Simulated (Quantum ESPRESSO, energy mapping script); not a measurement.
**MnSe: exchange couplings worked by hand**

A handful of total energies of MnSe fix a spin model. One order is withheld as a test.

Program: Quantum ESPRESSO 7.5. Level of theory: PBE with U = 4 eV on Mn d, ortho-atomic projectors; plane waves, U on orthogonalised atomic orbitals unless named otherwise, collinear spin, no spin–orbit coupling. Results are calculated unless marked as measured.

The experiments to compare with:

“Structural and Magnetic Phase Transitions in MnTe-MnSe solid solutions” (2014, arxiv:1410.6562) quotes from earlier work for MnSe, NaCl-type cubic (powder): ordering temperature (Neel temperature of cubic phase) about 130 K [literature value; sample partly (30%) converted to NiAs phase below about 270 K, stacking …].

Most raw output is cut from this account.

The database entry behind the starting cell differs from later determinations by our own check (about 0.4 % short), so it need not match the best structure at ambient conditions.

## Step 1: The starting structure

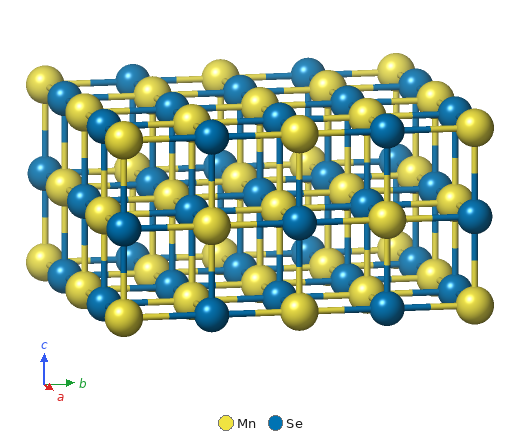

The starting structure, seen slightly off an axis (manganese yellow, selenium blue). 2×2×1 cells are drawn. This picture shows the conventional cell, with its axes. Some periodic images of atoms are drawn too.

The potential files are GBRV's for PBE; pw.x takes the functional from them.

## Step 2: Two of the runs

The parallel order and one order with opposed moments, in one cell and on one mesh:

File pw.in:

```
&control
  calculation = 'scf'
  prefix = 'pw'
  outdir = './tmp/'
  pseudo_dir = './pseudo/'
  verbosity = 'low'
/
&system
  ibrav = 0
  nat = 4
  ntyp = 2
  ecutwfc = 45
  ecutrho = 360
  nbnd = 38
  occupations = 'smearing'
  smearing = 'fd'
  degauss = 0.00367493
  nspin = 2
  starting_magnetization(1) = 0.3000
/
&electrons
  conv_thr = 1.0e-08
  electron_maxstep = 120
  mixing_beta = 0.3
  mixing_mode = 'plain'
/
ATOMIC_SPECIES
  Mn 54.9380 Mn.upf
  Se 78.9710 Se.upf
CELL_PARAMETERS angstrom
  0.00000000 -2.72000000 -2.72000000
  -2.72000000 0.00000000 -2.72000000
  2.72000000 2.72000000 -5.44000000
ATOMIC_POSITIONS crystal
  Mn 0.50000000 0.50000000 0.50000000
  Mn 0.00000000 0.00000000 0.00000000
  Se 0.75000000 0.75000000 0.75000000
  Se 0.25000000 0.25000000 0.25000000
K_POINTS automatic
  6 6 6 0 0 0
HUBBARD {ortho-atomic}
U Mn-3d 4
```

Command:

```console
OMP_NUM_THREADS=1 mpirun -n 4 pw.x -nk 4 -in pw.in > pw.out
```

Run time: 30 s. Hardware: 4 MPI ranks of Arm Neoverse V2, shared host; peak memory 0.54 GiB.

pw.in, as its differences from that of step 2:

```diff
@@ -10,6 +10,6 @@
   nat = 4
-  ntyp = 2
+  ntyp = 3
   ecutwfc = 45
   ecutrho = 360
-  nbnd = 38
+  nbnd = 33
   occupations = 'smearing'
@@ -19,2 +19,3 @@
   starting_magnetization(1) = 0.3000
+  starting_magnetization(2) = -0.3000
 /
@@ -27,3 +28,4 @@
 ATOMIC_SPECIES
-  Mn 54.9380 Mn.upf
+  Mn1 54.9380 Mn.upf
+  Mn2 54.9380 Mn.upf
   Se 78.9710 Se.upf
@@ -34,4 +36,4 @@
 ATOMIC_POSITIONS crystal
-  Mn 0.50000000 0.50000000 0.50000000
-  Mn 0.00000000 0.00000000 0.00000000
+  Mn1 0.50000000 0.50000000 0.50000000
+  Mn2 0.00000000 0.00000000 0.00000000
   Se 0.75000000 0.75000000 0.75000000
@@ -41,2 +43,3 @@
 HUBBARD {ortho-atomic}
-U Mn-3d 4
+U Mn1-3d 4
+U Mn2-3d 4
```

The job ended after 32 s (4 MPI ranks; peak memory 0.5 GiB; 2.1 min of CPU time).

At zero occupation width the energies are -6933.70339 and -6933.79133 eV for 2 Mn atoms, so ΔE = 1000 × (-6933.79133 − (-6933.70339)) / 2 = -43.97 meV a magnetic atom.

## Step 3: The orders used, and who is opposed

Each order is measured in this way from the parallel run of its own cell. n counts, for a mean magnetic atom, the neighbours of each shell whose moment is opposed.

| order | ΔE (meV) | n at 3.85 Å (of 12) | n at 5.44 Å (of 6) |
| --- | --- | --- | --- |
| compensated +− in cell A | -43.97 | 6 | 6 |
| compensated +− in cell B | -13.47 | 8 | 0 |
| uncompensated ++− in cell C | ? | 5.33 | 1.33 |

Wanted: the couplings, and ΔE of the order “uncompensated ++− in cell C”.

## Step 4: The equations

With E = −Σ J e·e over ordered pairs of unit vectors, an atom's energy is −Σ J (z − 2n), since each opposed neighbour turns +1 into −1. Against the parallel order, ΔE = 2 Σ n J:

- 12 J₁ + 12 J₂ = -43.97
- 16 J₁ = -13.47

Cramer's rule: the determinant of the left side is D = -192; with the column of each J replaced by the energies it is D₁ = 161.6 and D₂ = 541.9. So J₁ = -0.842 meV and J₂ = -2.82 meV.

## Step 5: The order left out

ΔE = 10.66 × (-0.842) + 2.66 × (-2.82) = -16.48 meV.

## Step 6: Mean-field temperature

In the lowest order (compensated +− in cell A) a spin feels the field h = 2 J₀ m with J₀ = Σ J (z − 2n) = (-0.842) × (0) + (-2.82) × (-6) = 16.93 meV. For classical unit spins m ≈ h/3k_BT near the transition, so k_BT = 2 J₀/3 and T = 2 × 16.93 / (3 × 0.08617) = 131 K.

## Step 7: Outcome

| Item | Value |
| --- | --- |
| J₁, Mn–Mn at 3.85 Å | -0.842 meV |
| J₂, Mn–Mn at 5.44 Å | -2.82 meV |
| ΔE predicted for the withheld order | -16.5 meV |
| ΔE of the withheld run | -22.4 meV |
| mean-field temperature by hand | 131 K |

**Reading.** The hand solution predicts -16.48 meV and the withheld run gave -22.35 meV, a miss of 5.87 meV on a scale of 44.0 meV. Farther shells, terms beyond the Heisenberg form or the mesh can cause that. A least-squares fit to all 5 orders gives -0.513, -3.00 and -0.239 meV, with a third shell at 6.66 Å that the hand model leaves out. The least-squares couplings give 139 K in mean field and 95.7 K by Monte Carlo, which keeps the fluctuations. Classical unit spins leave out the factor (S+1)/S, and mean field runs high for given couplings; the two errors pull opposite ways. This set was picked because its moments stay put and its equations are well conditioned; many sets are less well behaved. Shells left out of the hand model add to these values wherever the orders used reverse them, so each J is partly a sum. A fit with one more shell, at 7.69 Å, gives -0.37, -2.9, -0.21 and -0.47 meV and 92.9 K in mean field.

Calculation against experiment:

```
                                  quantity  measured  mean field, by hand  Monte Carlo, fitted couplings
ordering temperature (classical spins) (K)       130         131 (+0.8 %)                   96 (-26.4 %)
```

Measured values from arxiv:1410.6562 (2014).

How well it matches: For the ordering temperature, of the levels listed nearest comes mean field, by hand (+0.8 %, good agreement) and farthest Monte Carlo, fitted couplings (-26.4 %, fair agreement). No cell relaxation is part of this session.

[Logs and program files are shortened in this print: banners, set-up blocks, solver, clock and traceback lines can be left out without a mark of their own.]

[Logs are printed without paths, hosts, clocks, repeated set-up lines and the standing remarks that a program may print on its own settings, such as how far it seeks lower states.]

[Hosts, paths, dates, database ids (printed as entryN), source tags and the programs' standing remarks are cut or masked in the printed files.]

[Where a cell is said to come from a database of computed structures, the database is the Materials Project.]
